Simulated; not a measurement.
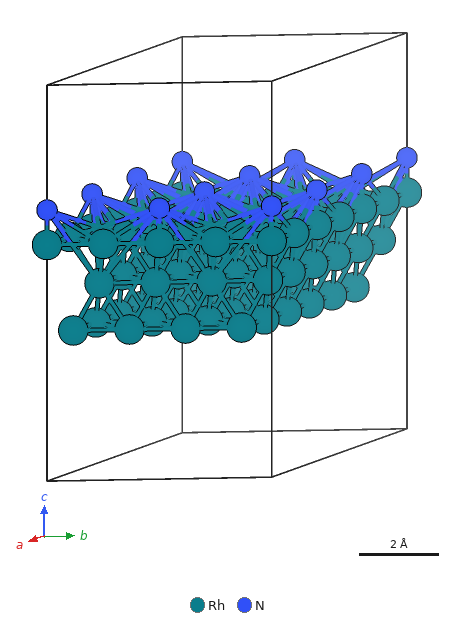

**Figure 1.** The input geometry (ball-and-stick view of the 3 × 2 repeat of the cell, with the vacuum cut short, seen slightly off an axis).

# Run report: Rh12N, single-point calculation (part 1 of 2)

- system: Rh12N (slab, 13 atoms in the cell)
- method: DFT, PBE, plane waves, PAW, PAW set soft_1, no spin polarisation

The structure derives from an entry of the Crystallography Open Database. Some settings of this run were made unusual or wrong on purpose.

### Input
```yaml
crystal:
  lattice:
    - [2.8663329, 0.0, 0.0]
    - [-1.43316645, 2.48231711, 0.0]
    - [0.0, 0.0, 10.47591167]
  atoms:
    - { symbol: Rh, position: [0.3333333333, 0.1666666667, 0.2020547773] }
    - { symbol: Rh, position: [0.3333333333, 0.6666666667, 0.2020547773] }
    - { symbol: Rh, position: [0.8333333333, 0.1666666667, 0.2020547773] }
    - { symbol: Rh, position: [0.8333333333, 0.6666666667, 0.2020547773] }
    - { symbol: Rh, position: [0.1666666667, 0.3333333333, 0.3106031923] }
    - { symbol: Rh, position: [0.1666666667, 0.8333333333, 0.3106031923] }
    - { symbol: Rh, position: [0.6666666667, 0.3333333333, 0.3106031923] }
    - { symbol: Rh, position: [0.6666666667, 0.8333333333, 0.3106031923] }
    - { symbol: Rh, position: [0.0, 0.0, 0.4190925151] }
    - { symbol: Rh, position: [0.0, 0.5, 0.4190925151] }
    - { symbol: Rh, position: [0.5, 0.0, 0.4190925151] }
    - { symbol: Rh, position: [0.5, 0.5, 0.4190925151] }
    - { symbol: "N", position: [0.0, 0.0, 0.5044219693] }
basis:
  ecutwfc: 420
kpoints:
  mp_grid: { grid: [6, 6, 1] }
hamiltonian:
  xc: pbe
  pseudopotentials: { kind: paw, paw: { folder: soft_1 } }
scf:
  occupations: { method: gaussian, width: 0.1 }
  max_iter: 75
output:
  forces: true
  eigenvalues: true
efield:
  axis: 3
  dipole_correction: true
  ramp_width: 0.04
```

Machine: 4 threads of Intel Xeon (Granite Rapids), 32 GiB of memory available, shared host.

Run as:
```bash
dft run input.yaml --threads 4 --pin off --max-ram 12288MiB --backend cpu --events-out ev --progress --plain --runs-dir out
```

### The program's output
```
Engine: dft, x86_64-unknown-linux-gnu
Pseudopotentials: kind: paw
Pseudopotential: Rh, paw, valence charge 17, recommended cutoff 420 eV (normal), [file]
Pseudopotential: N, paw, valence charge 5, recommended cutoff 420 eV (normal), [file]
Functional definition: PBE
  parameter kappa = 0.804
  parameter beta = 0.06672455060314922
  exchange = pbe_x(kappa = kappa, mu = beta*pi^2/3)
  correlation = pbe_c(beta = beta)
Crystal: 13 atoms, lattice volume = 74.538 Å³
Basis set: ecut = 420 eV, 1451 PW (Γ), exchange–correlation on 40×40×144 points (8 copies of the dense FFT grid, shifted against one another)
Bands: 126, of which v1, the nominal top of the filled ones, is band 105 counted from 1 (104 counted from 0)
Symmetry: 6 space group operations
Space group: P3m1 (ITA 156), of the structure as read, at distance tolerance 4.2e-5 Å
k-points: 7 of 36 (time reversal used)
Non-local potential: Rh, projectors of the file, l = 0: 3, l = 1: 2, l = 2: 2, l = 3: 1
Non-local potential: N, projectors of the file, l = 0: 2, l = 1: 2, l = 2: 1
PAW form: soft (Blöchl's): semilocal exchange-correlation on the pseudo side does not see the compensation charge
PAW one-centre angular grid: Rh, 590 points (default); XC on 64 Gauss nodes
PAW one-centre angular grid: N, 110 points (default); XC on 64 Gauss nodes
Initial density: superposition of atomic densities (neutral atoms: chi_scale 0, normalization atom)
Initial wavefunctions: pseudopotential atomic-orbital guess
Functional: x = pbe(κ = 0.804, μ = 0.2195149727645171), c = pbe(β = 0.06672455060314922)
SCF iter   1: F=—  HF=-74955.075036 eV  |F-HF|=—  |Δ(HF+E_count)|=         —  Δρ=8.19e-1  dr2=1.16e3  ethr=3.10e-3  p=-0.036 e·Å  D=-8.82e-2 V/Å  ΔV_dip=0.92 eV  dr2_dipole=8.11e-1  V_vac-E_F(+/−)=27.60/26.64 eV  ⟨swp⟩=50.4  Hψ=21611  notcnv=0  defer=56
efield: sawtooth ramp at fractional position 0.8332 (placed from the atoms, in the widest stretch of the axis that holds none; the zero of the levels goes with the place), width 0.0400; the density the first Hamiltonian is built on has a dipole p = -0.036 e·Å; the dipole correction subtracts the counter field D = -8.82e-2 V/Å, which shifts the + side's vacuum level by +0.92 eV against the − side's; the planar-averaged density in the ramp window peaks in size at 1.6e-2 e/Å³
preconditioner: auto → LDOS  [insulator: Δε(μ)=0.138 eV  Ē_g=38.848 eV  σ=0.100 eV  W_gap=0.64  n_scr=52 (ndim 8)  ℏωp=51.1 eV  f_vac=0.456  D(μ)=2.33/eV (n_scr^D=6)  ε∞_Penn≈2.7  β→1.0]
SCF iter   2: F=—  HF=-76885.133743 eV  |F-HF|=—  |Δ(HF+E_count)|=    1.93e3  Δρ=2.11e0  dr2=4.86e4  ethr=3.10e-3  p=-0.279 e·Å  D=-6.78e-1 V/Å  ΔV_dip=7.10 eV  dr2_dipole=3.10e2  V_vac-E_F(+/−)=-35.34/-42.26 eV  ⟨swp⟩=25.4  Hψ=17869  notcnv=0  defer=123  recentre
SCF iter   3: F=—  HF=-74935.050940 eV  |F-HF|=—  |Δ(HF+E_count)|=    1.95e3  Δρ=5.72e-1  dr2=6.42e2  ethr=3.10e-3  p=-0.039 e·Å  D=-9.56e-2 V/Å  ΔV_dip=1.00 eV  dr2_dipole=6.04e-2  V_vac-E_F(+/−)=24.21/23.10 eV  ⟨swp⟩=36.4  Hψ=22077  notcnv=0  defer=125
SCF iter   4: F=—  HF=-74919.847792 eV  |F-HF|=—  |Δ(HF+E_count)|=    1.52e1  Δρ=1.44e-1  dr2=4.25e1  ethr=3.10e-3  p=-0.507 e·Å  D=-1.23e0 V/Å  ΔV_dip=12.88 eV  dr2_dipole=3.03e1  V_vac-E_F(+/−)=23.28/11.06 eV  ⟨swp⟩=27.9  Hψ=10678  notcnv=0  defer=126
SCF iter   5: F=—  HF=-74920.958544 eV  |F-HF|=—  |Δ(HF+E_count)|=    1.11e0  Δρ=8.63e-2  dr2=2.35e1  ethr=3.10e-3  p=0.111 e·Å  D=2.70e-1 V/Å  ΔV_dip=-2.83 eV  dr2_dipole=3.76e0  V_vac-E_F(+/−)=11.77/15.04 eV  ⟨swp⟩=19.7  Hψ=6528  notcnv=0  defer=126
SCF iter   6: F=—  HF=-74918.018626 eV  |F-HF|=—  |Δ(HF+E_count)|=    2.94e0  Δρ=3.95e-2  dr2=4.93e0  ethr=3.10e-3  p=-0.099 e·Å  D=-2.41e-1 V/Å  ΔV_dip=2.52 eV  dr2_dipole=7.62e-1  V_vac-E_F(+/−)=12.85/10.82 eV  ⟨swp⟩=12.0  Hψ=3899  notcnv=0  defer=120
SCF iter   7: F=—  HF=-74916.751111 eV  |F-HF|=—  |Δ(HF+E_count)|=    1.27e0  Δρ=2.90e-2  dr2=6.12e0  ethr=2.36e-3  p=0.075 e·Å  D=1.82e-1 V/Å  ΔV_dip=-1.90 eV  dr2_dipole=8.00e-1  V_vac-E_F(+/−)=6.65/8.80 eV  ⟨swp⟩=10.7  Hψ=2439  notcnv=0  defer=122
SCF iter   8: F=—  HF=-74916.319889 eV  |F-HF|=—  |Δ(HF+E_count)|=   4.31e-1  Δρ=1.38e-2  dr2=1.28e0  ethr=2.36e-3  p=0.013 e·Å  D=3.21e-2 V/Å  ΔV_dip=-0.34 eV  dr2_dipole=8.71e-2  V_vac-E_F(+/−)=6.80/7.39 eV  ⟨swp⟩=8.6  Hψ=1810  notcnv=0  defer=120
SCF iter   9: F=—  HF=-74916.132084 eV  |F-HF|=—  |Δ(HF+E_count)|=   1.88e-1  Δρ=8.55e-3  dr2=4.60e-1  ethr=6.11e-4  p=0.047 e·Å  D=1.13e-1 V/Å  ΔV_dip=-1.19 eV  dr2_dipole=2.91e-1  V_vac-E_F(+/−)=5.03/6.39 eV  ⟨swp⟩=10.6  Hψ=2835  notcnv=0  defer=121
SCF iter  10: F=—  HF=-74916.073282 eV  |F-HF|=—  |Δ(HF+E_count)|=   5.88e-2  Δρ=7.05e-3  dr2=2.49e-1  ethr=2.20e-4  p=0.145 e·Å  D=3.52e-1 V/Å  ΔV_dip=-3.69 eV  dr2_dipole=3.94e-1  V_vac-E_F(+/−)=1.57/5.24 eV  ⟨swp⟩=14.3  Hψ=4061  notcnv=0  defer=121
SCF iter  11: F=—  HF=-74916.045003 eV  |F-HF|=—  |Δ(HF+E_count)|=   2.83e-2  Δρ=2.60e-3  dr2=1.42e-2  ethr=1.19e-4  p=0.111 e·Å  D=2.71e-1 V/Å  ΔV_dip=-2.83 eV  dr2_dipole=2.00e-2  V_vac-E_F(+/−)=2.15/4.98 eV  ⟨swp⟩=7.4  Hψ=1941  notcnv=0  defer=115
SCF iter  12: F=—  HF=-74916.045770 eV  |F-HF|=—  |Δ(HF+E_count)|=   7.67e-4  Δρ=1.42e-3  dr2=2.30e-3  ethr=6.81e-6  p=0.099 e·Å  D=2.41e-1 V/Å  ΔV_dip=-2.53 eV  dr2_dipole=4.59e-4  V_vac-E_F(+/−)=2.38/4.91 eV  ⟨swp⟩=11.4  Hψ=4582  notcnv=0  defer=111
SCF iter  13: F=—  HF=-74916.045906 eV  |F-HF|=—  |Δ(HF+E_count)|=   1.36e-4  Δρ=6.28e-4  dr2=1.54e-3  ethr=1.10e-6  p=0.096 e·Å  D=2.34e-1 V/Å  ΔV_dip=-2.45 eV  dr2_dipole=1.47e-3  V_vac-E_F(+/−)=2.41/4.87 eV  ⟨swp⟩=10.7  Hψ=4221  notcnv=0  defer=106
SCF iter  14: F=—  HF=-74916.045905 eV  |F-HF|=—  |Δ(HF+E_count)|=   7.80e-7  Δρ=2.53e-4  dr2=1.89e-4  ethr=7.35e-7  p=0.098 e·Å  D=2.37e-1 V/Å  ΔV_dip=-2.48 eV  dr2_dipole=1.78e-4  V_vac-E_F(+/−)=2.38/4.87 eV  ⟨swp⟩=6.0  Hψ=1763  notcnv=0  defer=107
SCF iter  15: F=—  HF=-74916.045898 eV  |F-HF|=—  |Δ(HF+E_count)|=   6.87e-6  Δρ=1.15e-4  dr2=1.38e-5  ethr=9.03e-8  p=0.098 e·Å  D=2.38e-1 V/Å  ΔV_dip=-2.49 eV  dr2_dipole=7.25e-7  V_vac-E_F(+/−)=2.36/4.86 eV  ⟨swp⟩=8.6  Hψ=4001  notcnv=0  defer=101
SCF iter  16: F=—  HF=-74916.046016 eV  |F-HF|=—  |Δ(HF+E_count)|=   1.17e-4  Δρ=6.36e-5  dr2=4.15e-6  ethr=6.59e-9  p=0.098 e·Å  D=2.38e-1 V/Å  ΔV_dip=-2.49 eV  dr2_dipole=1.83e-6  V_vac-E_F(+/−)=2.36/4.86 eV  ⟨swp⟩=11.0  Hψ=4950  notcnv=0  defer=100
SCF iter  17: F=—  HF=-74916.046015 eV  |F-HF|=—  |Δ(HF+E_count)|=   9.06e-7  Δρ=4.16e-5  dr2=1.50e-6  ethr=1.99e-9  p=0.098 e·Å  D=2.38e-1 V/Å  ΔV_dip=-2.49 eV  dr2_dipole=1.54e-7  V_vac-E_F(+/−)=2.36/4.86 eV  ⟨swp⟩=8.4  Hψ=3884  notcnv=0  defer=99
SCF iter  18: F=—  HF=-74916.046015 eV  |F-HF|=—  |Δ(HF+E_count)|=   1.44e-7  Δρ=1.46e-5  dr2=2.33e-7  ethr=7.18e-10  p=0.098 e·Å  D=2.38e-1 V/Å  ΔV_dip=-2.49 eV  dr2_dipole=1.58e-9  V_vac-E_F(+/−)=2.36/4.86 eV  ⟨swp⟩=8.0  Hψ=3548  notcnv=0  defer=99
SCF iter  19: F=-74916.046015 eV  HF=-74916.046015 eV  |F-HF|=5.61e-8  |Δ(HF+E_count)|=   1.72e-8  Δρ=7.73e-6  dr2=5.54e-8  ethr=4.78e-11  p=0.098 e·Å  D=2.38e-1 V/Å  ΔV_dip=-2.49 eV  dr2_dipole=1.10e-8  V_vac-E_F(+/−)=2.36/4.86 eV  ⟨swp⟩=65.4  Hψ=21930  notcnv=0
WARN: efield: at this solve's end the planar-averaged density reaches 1.12e-2 e/Å³ inside the ramp window [0.7378, 0.9687] (bound 1e-5 e/Å³); the window's nearer edge stands 2.44 Å from this solve's nearest atom along the axis. Its work functions, free energy, forces, stress, dipole, levels and responses can be off, and this figure does not tell by how much. The cell may have no vacuum along `efield.axis`. A short vacuum, a low `basis.ecutwfc` or `basis.ecutrho_ratio` and negative occupations (`scf.occupations.method`) can put density there. See the manual's quickstart, § The vacuum guard
SCF 1 converged in 19 iterations: F = -74916.046015 eV  dr2 = 5.54e-8
  greatest PAW one-centre occupation: 1.581 electrons in one spin orbital (limit 2), on the Rh atom at site 5 (counted from 0), in its partial waves of l = 2
```

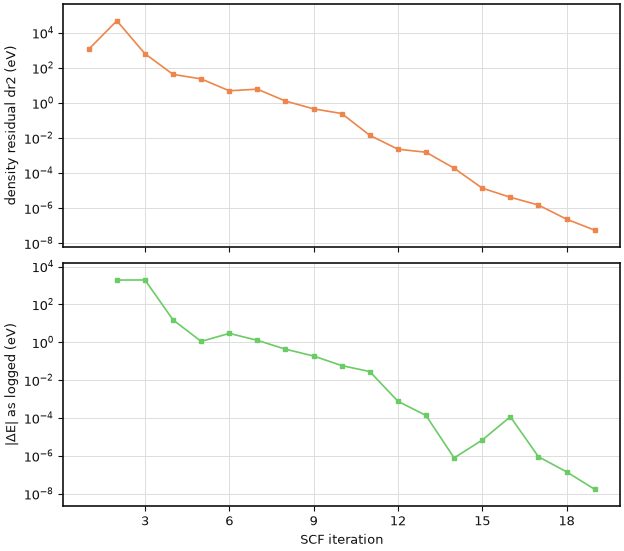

**Figure 2.** Convergence of the self-consistent field: density residual dr2 and size of the energy change against the SCF iteration. The residual comes down, with one marked jump up, by a factor of about 40, at step 2.

```
SCF converged after 19 iterations
Free energy (F): -74916.046015 eV
Harris-Foulkes:  -74916.046015 eV  (|F-HF|=5.61e-8)
Internal energy: -74916.011382 eV  (E = F + TS)
E sigma→0 (E₀):  -74916.028698 eV
Entropy (-TS):   -0.034632 eV (-2.664 meV/atom)
Fermi energy:    52.796432 eV
Dipole field:    D = 0.237638 V/Å  (p = 0.097888 e·Å, saw-weighted, corrected)
Work function:   Φ+ = 2.3646 eV (in doubt: plateau slope 3.9e-1 eV/Å)   Φ− = 4.8593 eV (in doubt: plateau slope 7.4e-1 eV/Å)
Levels:          The Fermi level and band energies are counted from a zero that moves with the ramp; work functions are not
Vacuum region:   at the solve's end the planar-averaged density reaches 1.12e-2 e/Å³ inside the ramp window [0.7378, 0.9687] (bound 1e-5 e/Å³)
--- Per-component energies (eV) ---
  E_band       = 867.343069
  E_kinetic    = 9969.638458
  E_local      = -415208.220538  (includes V_loc(G=0)·N_el)
  E_nonlocal   = 6586.620635
  E_hartree    = 204393.423131
  E_xc         = -2776.321643
  E_vxc        = -3512.807861  (∫ρ·V_xc dr)
  E_paw        = -44928.250729  (= ΣΔE_a)
  E_vpaw       = -5774.646738  (= ΣTr[D̂ρ^β])
  E_aug_tail   = 0.005495  (compensation charges beyond the density's cutoff)
  E_efield     = 0.011631  (sawtooth field / dipole correction)
  E_vefield    = 19.803859  (∫n·V_field dr)
  E_ewald      = 167047.082178
  E_smearing   = -0.034632  (= −TS)
  E_closure    = 0.000000  (closes the sum)
  Σ components = -74916.046015   (vs F -74916.046015, Δ=0.00e0)
```

The run behind this (13 atoms in its input) took 6.1 s (wall time) on 4 threads of Intel Xeon 6975P-C (Granite Rapids). The machine was shared, and the program was a development build.
